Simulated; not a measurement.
# SiAs+ (triplet): CAM-B3LYP, wB97M-V over a scan of the distance Si1–As2, cc-pVDZ

Aim: run SiAs+ (triplet) with these functionals over a scan of the distance Si1–As2, and hold them against the top wave-function level at the same points.

Method: cc-pVDZ, all electrons in the functionals; program: unnamed code, Gaussian basis.

To be run: CAM-B3LYP, wB97M-V, at 1.893 Å; 2.052 Å; 2.324 Å; 2.518 Å; 2.859 Å; 3.267 Å; 3.661 Å; 4.283 Å; 5.015 Å; 6.163 Å; 7.878 Å (not every functional at every point).

3 further runs of the same task are left out: 2 for a known fault of the program, 1 that didn't finish. Runs told in other sessions of the task aren't counted.

## Step 1: What is computed

The geometry derives from a PBE0/def2-TZVP stationary point (not a proven minimum). One bond is set to the value named and the two fragments are kept rigid. No spin-orbit coupling is included. The filled d shell of As may be among the frozen orbitals whatever the setting's name suggests.

2 atoms, charge 1, spin multiplicity 3.

Atoms are counted from 1 here; the program's logs count them from 0.

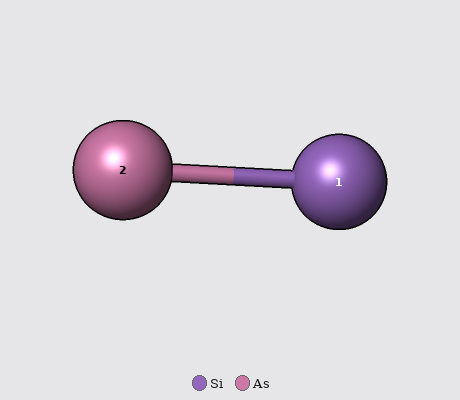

The structure; silicon purple, arsenic pink; atoms are numbered from 1 in the order of the file.

No dispersion term is added; wB97M-V holds VV10 nonlocal correlation.

The geometry shown and the zero of energy belong to the point 2.324 Å. The yardstick, FCI, and other wave-function levels (R restricted, U unrestricted, valence and pair active spaces) come from earlier runs.

## Step 2: CAM-B3LYP, 1.893 Å

in.yaml

```yaml
crystal:
  periodic: [false, false, false]
  atoms:
    - {symbol: Si, position_ang: [0.000000, 0.000000, 0.000000]}
    - {symbol: As, position_ang: [0.000000, 0.000000, 1.893000]}
basis:
  gaussian: {orbitals: cc-pVDZ}
total_charge: 1
magnetization: {spin_polarized: true, initial_magnetization: 2}
hamiltonian: {xc: {name: CAM-B3LYP}}
```

Run with:

```bash
$ dft run in.yaml --threads 1 --pin off --events-out ev --progress --plain --max-ram 4096MiB --backend cpu
```

What it wrote:

```text
Functional definition: CAM-B3LYP
  name "CAM-B3LYP"
  cite "Yanai, Tew & Handy, Chem. Phys. Lett. 393, 51 (2004) doi:10.1016/j.cplett.2004.06.011"
  cite "Iikura, Tsuneda, Yanai & Hirao, J. Chem. Phys. 115, 3540 (2001) doi:10.1063/1.1383587"
  cite "Becke, Phys. Rev. A 38, 3098 (1988) doi:10.1103/PhysRevA.38.3098"
  cite "Lee, Yang & Parr, Phys. Rev. B 37, 785 (1988) doi:10.1103/PhysRevB.37.785"
  cite "Vosko, Wilk & Nusair, Can. J. Phys. 58, 1200 (1980) doi:10.1139/p80-159"
  parameter alpha = 0.19
  parameter beta = 0.46
  parameter omega = 0.33/bohr
  parameter ac = 0.81
  # Exact exchange under (alpha + beta erf(omega r))/r, Becke's under what is left of 1/r.
  exchange = (1 - alpha - beta)*b88_x + beta*b88_x_sr(omega) + alpha*exact_x + beta*exact_x_lr(omega)
  correlation = (1 - ac)*vwn5_c + ac*lyp_c
514 factors; integrals over basis functions are off by at most 1.1e-3 eV
147 factors; integrals over basis functions are off by at most 1.1e-5 eV
mean field evaluation 1: about -68708.3195 eV, gradient 1.1e1 eV
mean field evaluation 2: about -68708.4047 eV, gradient 1.1e1 eV
mean field evaluation 4: about -68709.3017 eV, gradient 4.0e-1 eV
mean field evaluation 8: about -68709.3059 eV, gradient 7.3e-3 eV
mean field evaluation 16: about -68709.3059 eV, gradient 5.4e-5 eV
mean field -68709.30592787 eV, -2525.0204200089 hartree, gradient 1.2e-5 eV, S^2 2.005176; 1 other end points of the search recorded, 0 dependent functions left out
reference -68709.30601081 eV, -2525.0204230570 hartree; 24, 22 occupied and 21, 23 virtual orbitals, 514 factors
Total energy: -68709.30601081 eV, -2525.0204230570 hartree
```

Run time: 1.9 s. Hardware: 1 thread of AMD EPYC 7R13, shared host.

From the report: ⟨S²⟩ of the determinant 2.005 (pure triplet: 2.00).

## Step 3: CAM-B3LYP, 2.052 Å

in.yaml, as its differences from that of step 2:

```diff
@@ -4,3 +4,3 @@
     - {symbol: Si, position_ang: [0.000000, 0.000000, 0.000000]}
-    - {symbol: As, position_ang: [0.000000, 0.000000, 1.893000]}
+    - {symbol: As, position_ang: [0.000000, 0.000000, 2.052000]}
 basis:
```

Launched as before.

What it wrote (excerpt; [...] marks lines left out):

```text
Functional definition: CAM-B3LYP
  name "CAM-B3LYP"
  cite "Yanai, Tew & Handy, Chem. Phys. Lett. 393, 51 (2004) doi:10.1016/j.cplett.2004.06.011"
  cite "Iikura, Tsuneda, Yanai & Hirao, J. Chem. Phys. 115, 3540 (2001) doi:10.1063/1.1383587"
  cite "Becke, Phys. Rev. A 38, 3098 (1988) doi:10.1103/PhysRevA.38.3098"
  cite "Lee, Yang & Parr, Phys. Rev. B 37, 785 (1988) doi:10.1103/PhysRevB.37.785"
  cite "Vosko, Wilk & Nusair, Can. J. Phys. 58, 1200 (1980) doi:10.1139/p80-159"
[...]
  # Exact exchange under (alpha + beta erf(omega r))/r, Becke's under what is left of 1/r.
[...]
514 factors; integrals over basis functions are off by at most 8.8e-4 eV
147 factors; integrals over basis functions are off by at most 9.7e-6 eV
[...]
mean field -68710.27060967 eV, -2525.0558714111 hartree, gradient 4.4e-6 eV, S^2 2.025909; 4 other end points of the search recorded, 0 dependent functions left out
reference -68710.27069350 eV, -2525.0558744918 hartree; 24, 22 occupied and 21, 23 virtual orbitals, 514 factors
Total energy: -68710.27069350 eV, -2525.0558744918 hartree
```

Wall time 4.1 s (1 thread of AMD EPYC 7R13, shared host).

From the report: ⟨S²⟩ of the determinant 2.026 (pure triplet: 2.00).

## Step 4: CAM-B3LYP, 2.324 Å

in.yaml, as its differences from that of step 3:

```diff
@@ -4,3 +4,3 @@
     - {symbol: Si, position_ang: [0.000000, 0.000000, 0.000000]}
-    - {symbol: As, position_ang: [0.000000, 0.000000, 2.052000]}
+    - {symbol: As, position_ang: [0.000000, 0.000000, 2.324200]}
 basis:
```

Same command.

What it wrote (excerpt; [...] marks lines left out):

```text
Functional definition: CAM-B3LYP
  name "CAM-B3LYP"
  cite "Yanai, Tew & Handy, Chem. Phys. Lett. 393, 51 (2004) doi:10.1016/j.cplett.2004.06.011"
  cite "Iikura, Tsuneda, Yanai & Hirao, J. Chem. Phys. 115, 3540 (2001) doi:10.1063/1.1383587"
  cite "Becke, Phys. Rev. A 38, 3098 (1988) doi:10.1103/PhysRevA.38.3098"
  cite "Lee, Yang & Parr, Phys. Rev. B 37, 785 (1988) doi:10.1103/PhysRevB.37.785"
  cite "Vosko, Wilk & Nusair, Can. J. Phys. 58, 1200 (1980) doi:10.1139/p80-159"
[...]
  # Exact exchange under (alpha + beta erf(omega r))/r, Becke's under what is left of 1/r.
[...]
514 factors; integrals over basis functions are off by at most 1.0e-3 eV
147 factors; integrals over basis functions are off by at most 1.2e-5 eV
[...]
mean field -68710.94712857 eV, -2525.0807330223 hartree, gradient 1.4e-5 eV, S^2 2.003376; 3 other end points of the search recorded, 0 dependent functions left out
reference -68710.94721283 eV, -2525.0807361189 hartree; 24, 22 occupied and 21, 23 virtual orbitals, 514 factors
Total energy: -68710.94721283 eV, -2525.0807361189 hartree
```

Run time: 3.5 s. Hardware: 1 thread of AMD EPYC 7R13, shared host.

From the report: ⟨S²⟩ of the determinant 2.003 (pure triplet: 2.00).

## Step 5: CAM-B3LYP, 2.518 Å

in.yaml, as its differences from that of step 4:

```diff
@@ -4,3 +4,3 @@
     - {symbol: Si, position_ang: [0.000000, 0.000000, 0.000000]}
-    - {symbol: As, position_ang: [0.000000, 0.000000, 2.324200]}
+    - {symbol: As, position_ang: [0.000000, 0.000000, 2.518000]}
 basis:
```

The command is unchanged.

What it wrote (excerpt; [...] marks lines left out):

```text
Functional definition: CAM-B3LYP
  name "CAM-B3LYP"
  cite "Yanai, Tew & Handy, Chem. Phys. Lett. 393, 51 (2004) doi:10.1016/j.cplett.2004.06.011"
  cite "Iikura, Tsuneda, Yanai & Hirao, J. Chem. Phys. 115, 3540 (2001) doi:10.1063/1.1383587"
  cite "Becke, Phys. Rev. A 38, 3098 (1988) doi:10.1103/PhysRevA.38.3098"
  cite "Lee, Yang & Parr, Phys. Rev. B 37, 785 (1988) doi:10.1103/PhysRevB.37.785"
  cite "Vosko, Wilk & Nusair, Can. J. Phys. 58, 1200 (1980) doi:10.1139/p80-159"
[...]
  # Exact exchange under (alpha + beta erf(omega r))/r, Becke's under what is left of 1/r.
[...]
514 factors; integrals over basis functions are off by at most 1.2e-3 eV
147 factors; integrals over basis functions are off by at most 1.5e-5 eV
[...]
mean field -68710.76500759 eV, -2525.0740401998 hartree, gradient 1.7e-5 eV, S^2 2.004385; 3 other end points of the search recorded, 0 dependent functions left out
reference -68710.76509306 eV, -2525.0740433408 hartree; 24, 22 occupied and 21, 23 virtual orbitals, 514 factors
Total energy: -68710.76509306 eV, -2525.0740433408 hartree
```

Wall time 1.8 s (1 thread of AMD EPYC 7R13, shared host).

From the report: ⟨S²⟩ of the determinant 2.004 (pure triplet: 2.00).

From 2.324 Å: +0.182 eV.

## Step 6: CAM-B3LYP, 2.859 Å

in.yaml, as its differences from that of step 5:

```diff
@@ -4,3 +4,3 @@
     - {symbol: Si, position_ang: [0.000000, 0.000000, 0.000000]}
-    - {symbol: As, position_ang: [0.000000, 0.000000, 2.518000]}
+    - {symbol: As, position_ang: [0.000000, 0.000000, 2.859000]}
 basis:
```

Same command.

What it wrote (excerpt; [...] marks lines left out):

```text
Functional definition: CAM-B3LYP
  name "CAM-B3LYP"
  cite "Yanai, Tew & Handy, Chem. Phys. Lett. 393, 51 (2004) doi:10.1016/j.cplett.2004.06.011"
  cite "Iikura, Tsuneda, Yanai & Hirao, J. Chem. Phys. 115, 3540 (2001) doi:10.1063/1.1383587"
  cite "Becke, Phys. Rev. A 38, 3098 (1988) doi:10.1103/PhysRevA.38.3098"
  cite "Lee, Yang & Parr, Phys. Rev. B 37, 785 (1988) doi:10.1103/PhysRevB.37.785"
  cite "Vosko, Wilk & Nusair, Can. J. Phys. 58, 1200 (1980) doi:10.1139/p80-159"
[...]
  # Exact exchange under (alpha + beta erf(omega r))/r, Becke's under what is left of 1/r.
[...]
514 factors; integrals over basis functions are off by at most 9.9e-4 eV
147 factors; integrals over basis functions are off by at most 1.1e-5 eV
[...]
mean field -68710.00268281 eV, -2525.0460252805 hartree, gradient 5.6e-6 eV, S^2 2.022443; 5 other end points of the search recorded, 0 dependent functions left out
reference -68710.00277187 eV, -2525.0460285536 hartree; 24, 22 occupied and 21, 23 virtual orbitals, 514 factors
Total energy: -68710.00277187 eV, -2525.0460285536 hartree
```

It took 2.2 s on 1 thread of AMD EPYC 7R13, shared host.

From the report: ⟨S²⟩ of the determinant 2.022 (pure triplet: 2.00).

From 2.324 Å: +0.944 eV.

## Step 7: CAM-B3LYP, 3.267 Å

in.yaml, as its differences from that of step 6:

```diff
@@ -4,3 +4,3 @@
     - {symbol: Si, position_ang: [0.000000, 0.000000, 0.000000]}
-    - {symbol: As, position_ang: [0.000000, 0.000000, 2.859000]}
+    - {symbol: As, position_ang: [0.000000, 0.000000, 3.267000]}
 basis:
```

The command is unchanged.

What it wrote (excerpt; [...] marks lines left out):

```text
Functional definition: CAM-B3LYP
  name "CAM-B3LYP"
  cite "Yanai, Tew & Handy, Chem. Phys. Lett. 393, 51 (2004) doi:10.1016/j.cplett.2004.06.011"
  cite "Iikura, Tsuneda, Yanai & Hirao, J. Chem. Phys. 115, 3540 (2001) doi:10.1063/1.1383587"
  cite "Becke, Phys. Rev. A 38, 3098 (1988) doi:10.1103/PhysRevA.38.3098"
  cite "Lee, Yang & Parr, Phys. Rev. B 37, 785 (1988) doi:10.1103/PhysRevB.37.785"
  cite "Vosko, Wilk & Nusair, Can. J. Phys. 58, 1200 (1980) doi:10.1139/p80-159"
[...]
  # Exact exchange under (alpha + beta erf(omega r))/r, Becke's under what is left of 1/r.
[...]
514 factors; integrals over basis functions are off by at most 8.8e-4 eV
147 factors; integrals over basis functions are off by at most 1.8e-5 eV
[...]
mean field -68709.18252255 eV, -2525.0158849472 hartree, gradient 3.9e-6 eV, S^2 2.488227; 9 other end points of the search recorded, 0 dependent functions left out
reference -68709.18261424 eV, -2525.0158883166 hartree; 24, 22 occupied and 21, 23 virtual orbitals, 514 factors
Total energy: -68709.18261424 eV, -2525.0158883166 hartree
```

Wall time 6 s (1 thread of AMD EPYC 7R13, shared host).

From the report: ⟨S²⟩ of the determinant 2.488 (pure triplet: 2.00).

From 2.324 Å: +1.765 eV.

## Step 8: CAM-B3LYP, 3.661 Å

in.yaml, as its differences from that of step 7:

```diff
@@ -4,3 +4,3 @@
     - {symbol: Si, position_ang: [0.000000, 0.000000, 0.000000]}
-    - {symbol: As, position_ang: [0.000000, 0.000000, 3.267000]}
+    - {symbol: As, position_ang: [0.000000, 0.000000, 3.661000]}
 basis:
```

The command is unchanged.

What it wrote (excerpt; [...] marks lines left out):

```text
Functional definition: CAM-B3LYP
  name "CAM-B3LYP"
  cite "Yanai, Tew & Handy, Chem. Phys. Lett. 393, 51 (2004) doi:10.1016/j.cplett.2004.06.011"
  cite "Iikura, Tsuneda, Yanai & Hirao, J. Chem. Phys. 115, 3540 (2001) doi:10.1063/1.1383587"
  cite "Becke, Phys. Rev. A 38, 3098 (1988) doi:10.1103/PhysRevA.38.3098"
  cite "Lee, Yang & Parr, Phys. Rev. B 37, 785 (1988) doi:10.1103/PhysRevB.37.785"
  cite "Vosko, Wilk & Nusair, Can. J. Phys. 58, 1200 (1980) doi:10.1139/p80-159"
[...]
  # Exact exchange under (alpha + beta erf(omega r))/r, Becke's under what is left of 1/r.
[...]
514 factors; integrals over basis functions are off by at most 3.6e-4 eV
148 factors; integrals over basis functions are off by at most 1.6e-5 eV
[...]
mean field -68708.80623537 eV, -2525.0020566482 hartree, gradient 7.0e-6 eV, S^2 2.931537; 18 other end points of the search recorded, 0 dependent functions left out
reference -68708.80632915 eV, -2525.0020600946 hartree; 24, 22 occupied and 21, 23 virtual orbitals, 514 factors
Total energy: -68708.80632915 eV, -2525.0020600946 hartree
```

Wall time 17 s (1 thread of AMD EPYC 7R13, shared host).

From the report: ⟨S²⟩ of the determinant 2.932 (pure triplet: 2.00). The determinant of CAM-B3LYP (⟨S²⟩ 2.93) is far from a pure spin state, so its energy mixes those of several spin states; that is harmless only where they are near-degenerate.

From 2.324 Å: +2.141 eV.

## Step 9: CAM-B3LYP, 4.283 Å

in.yaml, as its differences from that of step 8:

```diff
@@ -4,3 +4,3 @@
     - {symbol: Si, position_ang: [0.000000, 0.000000, 0.000000]}
-    - {symbol: As, position_ang: [0.000000, 0.000000, 3.661000]}
+    - {symbol: As, position_ang: [0.000000, 0.000000, 4.283000]}
 basis:
```

Same command.

What it wrote (excerpt; [...] marks lines left out):

```text
Functional definition: CAM-B3LYP
  name "CAM-B3LYP"
  cite "Yanai, Tew & Handy, Chem. Phys. Lett. 393, 51 (2004) doi:10.1016/j.cplett.2004.06.011"
  cite "Iikura, Tsuneda, Yanai & Hirao, J. Chem. Phys. 115, 3540 (2001) doi:10.1063/1.1383587"
  cite "Becke, Phys. Rev. A 38, 3098 (1988) doi:10.1103/PhysRevA.38.3098"
  cite "Lee, Yang & Parr, Phys. Rev. B 37, 785 (1988) doi:10.1103/PhysRevB.37.785"
  cite "Vosko, Wilk & Nusair, Can. J. Phys. 58, 1200 (1980) doi:10.1139/p80-159"
[...]
  # Exact exchange under (alpha + beta erf(omega r))/r, Becke's under what is left of 1/r.
[...]
516 factors; integrals over basis functions are off by at most 1.7e-4 eV
148 factors; integrals over basis functions are off by at most 1.8e-5 eV
[...]
mean field -68708.51502721 eV, -2524.9913549457 hartree, gradient 4.6e-6 eV, S^2 3.003470; 15 other end points of the search recorded, 0 dependent functions left out
reference -68708.51512680 eV, -2524.9913586057 hartree; 24, 22 occupied and 21, 23 virtual orbitals, 516 factors
Total energy: -68708.51512680 eV, -2524.9913586057 hartree
```

Run time: 16 s. Hardware: 1 thread of AMD EPYC 7R13, shared host.

From the report: ⟨S²⟩ of the determinant 3.003 (pure triplet: 2.00). The determinant of CAM-B3LYP (⟨S²⟩ 3.00) is far from a pure spin state, so its energy mixes those of several spin states; that is harmless only where they are near-degenerate.

From 2.324 Å: +2.432 eV.

## Step 10: CAM-B3LYP, 5.015 Å

in.yaml, as its differences from that of step 9:

```diff
@@ -4,3 +4,3 @@
     - {symbol: Si, position_ang: [0.000000, 0.000000, 0.000000]}
-    - {symbol: As, position_ang: [0.000000, 0.000000, 4.283000]}
+    - {symbol: As, position_ang: [0.000000, 0.000000, 5.015000]}
 basis:
```

Launched as before.

What it wrote (excerpt; [...] marks lines left out):

```text
Functional definition: CAM-B3LYP
  name "CAM-B3LYP"
  cite "Yanai, Tew & Handy, Chem. Phys. Lett. 393, 51 (2004) doi:10.1016/j.cplett.2004.06.011"
  cite "Iikura, Tsuneda, Yanai & Hirao, J. Chem. Phys. 115, 3540 (2001) doi:10.1063/1.1383587"
  cite "Becke, Phys. Rev. A 38, 3098 (1988) doi:10.1103/PhysRevA.38.3098"
  cite "Lee, Yang & Parr, Phys. Rev. B 37, 785 (1988) doi:10.1103/PhysRevB.37.785"
  cite "Vosko, Wilk & Nusair, Can. J. Phys. 58, 1200 (1980) doi:10.1139/p80-159"
[...]
  # Exact exchange under (alpha + beta erf(omega r))/r, Becke's under what is left of 1/r.
[...]
514 factors; integrals over basis functions are off by at most 3.0e-4 eV
148 factors; integrals over basis functions are off by at most 1.8e-5 eV
[...]
mean field -68708.32662273 eV, -2524.9844312088 hartree, gradient 4.6e-6 eV, S^2 3.004750; 5 other end points of the search recorded, 0 dependent functions left out
reference -68708.32672708 eV, -2524.9844350437 hartree; 24, 22 occupied and 21, 23 virtual orbitals, 514 factors
Total energy: -68708.32672708 eV, -2524.9844350437 hartree
```

It took 4 s on 1 thread of AMD EPYC 7R13, shared host.

From the report: ⟨S²⟩ of the determinant 3.005 (pure triplet: 2.00). The determinant of CAM-B3LYP (⟨S²⟩ 3.00) is far from a pure spin state, so its energy mixes those of several spin states; that is harmless only where they are near-degenerate.

From 2.324 Å: +2.620 eV.

## Step 11: CAM-B3LYP, 6.163 Å

in.yaml, as its differences from that of step 10:

```diff
@@ -4,3 +4,3 @@
     - {symbol: Si, position_ang: [0.000000, 0.000000, 0.000000]}
-    - {symbol: As, position_ang: [0.000000, 0.000000, 5.015000]}
+    - {symbol: As, position_ang: [0.000000, 0.000000, 6.163000]}
 basis:
```

Launched as before.

What it wrote (excerpt; [...] marks lines left out):

```text
Functional definition: CAM-B3LYP
  name "CAM-B3LYP"
  cite "Yanai, Tew & Handy, Chem. Phys. Lett. 393, 51 (2004) doi:10.1016/j.cplett.2004.06.011"
  cite "Iikura, Tsuneda, Yanai & Hirao, J. Chem. Phys. 115, 3540 (2001) doi:10.1063/1.1383587"
  cite "Becke, Phys. Rev. A 38, 3098 (1988) doi:10.1103/PhysRevA.38.3098"
  cite "Lee, Yang & Parr, Phys. Rev. B 37, 785 (1988) doi:10.1103/PhysRevB.37.785"
  cite "Vosko, Wilk & Nusair, Can. J. Phys. 58, 1200 (1980) doi:10.1139/p80-159"
[...]
  # Exact exchange under (alpha + beta erf(omega r))/r, Becke's under what is left of 1/r.
[...]
514 factors; integrals over basis functions are off by at most 1.2e-4 eV
148 factors; integrals over basis functions are off by at most 1.9e-5 eV
[...]
mean field -68708.22607415 eV, -2524.9807361165 hartree, gradient 8.4e-6 eV, S^2 3.004789; 6 other end points of the search recorded, 0 dependent functions left out
reference -68708.22619107 eV, -2524.9807404135 hartree; 24, 22 occupied and 21, 23 virtual orbitals, 514 factors
Total energy: -68708.22619107 eV, -2524.9807404135 hartree
```

It took 10 s on 1 thread of AMD EPYC 7R13, shared host.

From the report: ⟨S²⟩ of the determinant 3.005 (pure triplet: 2.00). The determinant of CAM-B3LYP (⟨S²⟩ 3.00) is far from a pure spin state, so its energy mixes those of several spin states; that is harmless only where they are near-degenerate.

From 2.324 Å: +2.721 eV.

## Step 12: CAM-B3LYP, 7.878 Å

in.yaml, as its differences from that of step 11:

```diff
@@ -4,3 +4,3 @@
     - {symbol: Si, position_ang: [0.000000, 0.000000, 0.000000]}
-    - {symbol: As, position_ang: [0.000000, 0.000000, 6.163000]}
+    - {symbol: As, position_ang: [0.000000, 0.000000, 7.878000]}
 basis:
```

Same command.

What it wrote (excerpt; [...] marks lines left out):

```text
Functional definition: CAM-B3LYP
  name "CAM-B3LYP"
  cite "Yanai, Tew & Handy, Chem. Phys. Lett. 393, 51 (2004) doi:10.1016/j.cplett.2004.06.011"
  cite "Iikura, Tsuneda, Yanai & Hirao, J. Chem. Phys. 115, 3540 (2001) doi:10.1063/1.1383587"
  cite "Becke, Phys. Rev. A 38, 3098 (1988) doi:10.1103/PhysRevA.38.3098"
  cite "Lee, Yang & Parr, Phys. Rev. B 37, 785 (1988) doi:10.1103/PhysRevB.37.785"
  cite "Vosko, Wilk & Nusair, Can. J. Phys. 58, 1200 (1980) doi:10.1139/p80-159"
[...]
  # Exact exchange under (alpha + beta erf(omega r))/r, Becke's under what is left of 1/r.
[...]
514 factors; integrals over basis functions are off by at most 9.6e-5 eV
148 factors; integrals over basis functions are off by at most 1.6e-5 eV
[...]
mean field -68708.20983501 eV, -2524.9801393394 hartree, gradient 3.8e-6 eV, S^2 3.004821; 11 other end points of the search recorded, 0 dependent functions left out
reference -68708.20996232 eV, -2524.9801440179 hartree; 24, 22 occupied and 21, 23 virtual orbitals, 514 factors
Total energy: -68708.20996232 eV, -2524.9801440179 hartree
```

It took 30 s on 1 thread of AMD EPYC 7R13, shared host.

From the report: ⟨S²⟩ of the determinant 3.005 (pure triplet: 2.00). The determinant of CAM-B3LYP (⟨S²⟩ 3.00) is far from a pure spin state, so its energy mixes those of several spin states; that is harmless only where they are near-degenerate.

From 2.324 Å: +2.737 eV.

## Step 13: wB97M-V, 1.893 Å

in.yaml

```yaml
crystal:
  periodic: [false, false, false]
  atoms:
    - {symbol: Si, position_ang: [0.000000, 0.000000, 0.000000]}
    - {symbol: As, position_ang: [0.000000, 0.000000, 1.893000]}
basis:
  gaussian: {orbitals: cc-pVDZ}
total_charge: 1
magnetization: {spin_polarized: true, initial_magnetization: 2}
hamiltonian: {xc: {name: wB97M-V}}
output: {orbitals: {seedname: orbitals}}
```

Same command.

What it wrote (excerpt; [...] marks lines left out):

```text
Functional definition: wB97M-V
  name "wB97M-V"
  cite "Mardirossian & Head-Gordon, J. Chem. Phys. 144, 214110 (2016) doi:10.1063/1.4952647"
  cite "Becke, J. Chem. Phys. 107, 8554 (1997) doi:10.1063/1.475007"
  cite "Vydrov & Van Voorhis, J. Chem. Phys. 133, 244103 (2010) doi:10.1063/1.3521275"
  # Of w^i u^j: cxij and so on, Table III.
[...]
  gx(w, u) = 1 - cx + cx01*u + cx10*w
  gss(w, u) = css00 + css04*u^4 + css10*w + css20*w^2 + css43*w^4*u^3
  gos(w, u) = cos00 + cos10*w + (cos20 + cos21*u)*w^2 + (cos60 + cos61*u)*w^6
[...]
      + integral(e_c_pw_mod_opposite_spin*gos(b97_w_opposite, b97_u_opposite)) + vv10(b, c)
514 factors; integrals over basis functions are off by at most 1.1e-3 eV
141 factors; integrals over basis functions are off by at most 9.8e-6 eV
[...]
mean field -68702.29837537 eV, -2524.7628972046 hartree, gradient 4.1e-6 eV, S^2 2.004033; 1 other end points of the search recorded, 0 dependent functions left out
reference -68702.29840336 eV, -2524.7628982329 hartree; 24, 22 occupied and 21, 23 virtual orbitals, 514 factors
Total energy: -68702.29840336 eV, -2524.7628982329 hartree
```

Run time: 6 s. Hardware: 1 thread of AMD EPYC 7R13, shared host.

From the report: ⟨S²⟩ of the determinant 2.004 (pure triplet: 2.00).

(Part 1 of 2 ends here.)
